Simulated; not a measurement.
# P vacancy in AlP: how the atoms around it move

A P vacancy in AlP, a crystal with space group F4̄3m: charge state +2, in a supercell of 53 atoms whose total spin moment was set to 1 μB. The atoms were relaxed with r²SCAN.

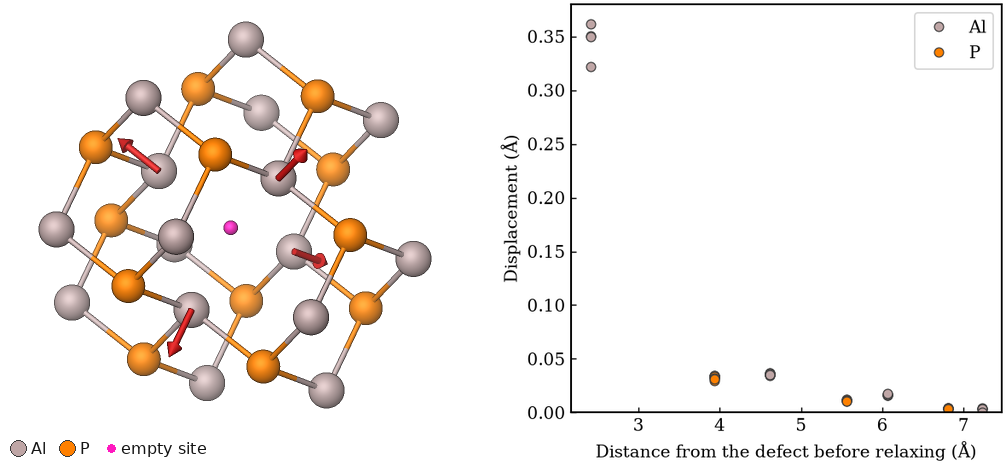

Left: the surroundings of the defect before relaxing, with arrows 4 times as long as the displacements. Right: how far each atom moves.

The nearest neighbours of the empty site are four Al. Their distance from it grows from 2.41 to 2.75 Å on average. The largest displacement is 0.36 Å; beyond 5.9 Å, half the shortest distance between a defect and its periodic image, no atom moves by more than 0.02 Å.

Run time: 12 min on 4 threads of Arm Neoverse V1, shared host (relaxation of atoms, r2SCAN, spin-polarised, Al27P26, 53 atoms, charge +2, k-mesh 2×2×2, cutoff 500 eV).
